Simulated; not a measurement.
# F on the O site in La₂O₃: how the atoms around it move

F on the O site in La₂O₃, a crystal with space group P3̄m1: neutral, in a supercell of 90 atoms whose total spin moment was set to 1 μB. The atoms were relaxed with PBEsol.

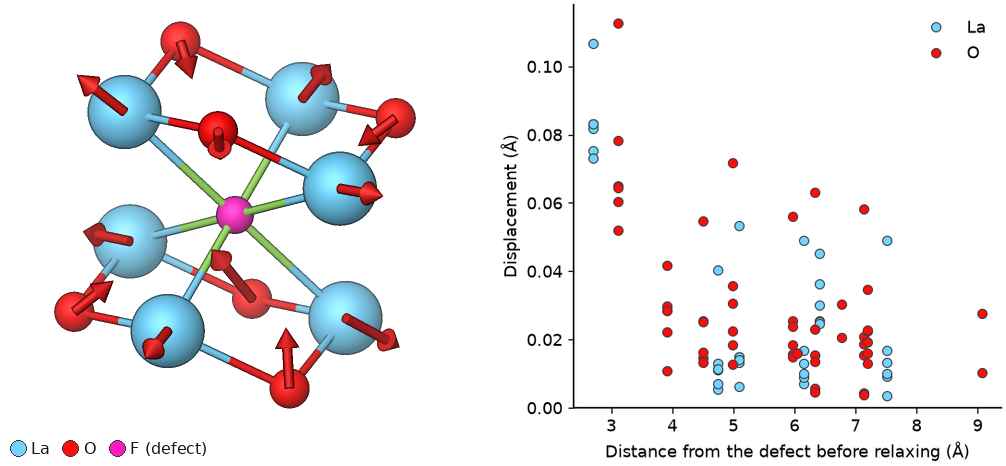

Left: the surroundings of the defect before relaxing, with arrows 13 times as long as the displacements. Right: how far each other atom moves.

The nearest neighbours of the F atom are six La. Their distance from it grows from 2.70 to 2.78 Å on average. The largest displacement of another atom is 0.11 Å; beyond 5.9 Å, half the shortest distance between a defect and its periodic image, no atom moves by more than 0.07 Å.

Cost of the run (relaxation of atoms, PBEsol, spin-polarised, La36O53F, 90 atoms, k-mesh 1×1×1, cutoff 420 eV): 15 min of wall time on 4 threads of Arm Neoverse V2, shared host.
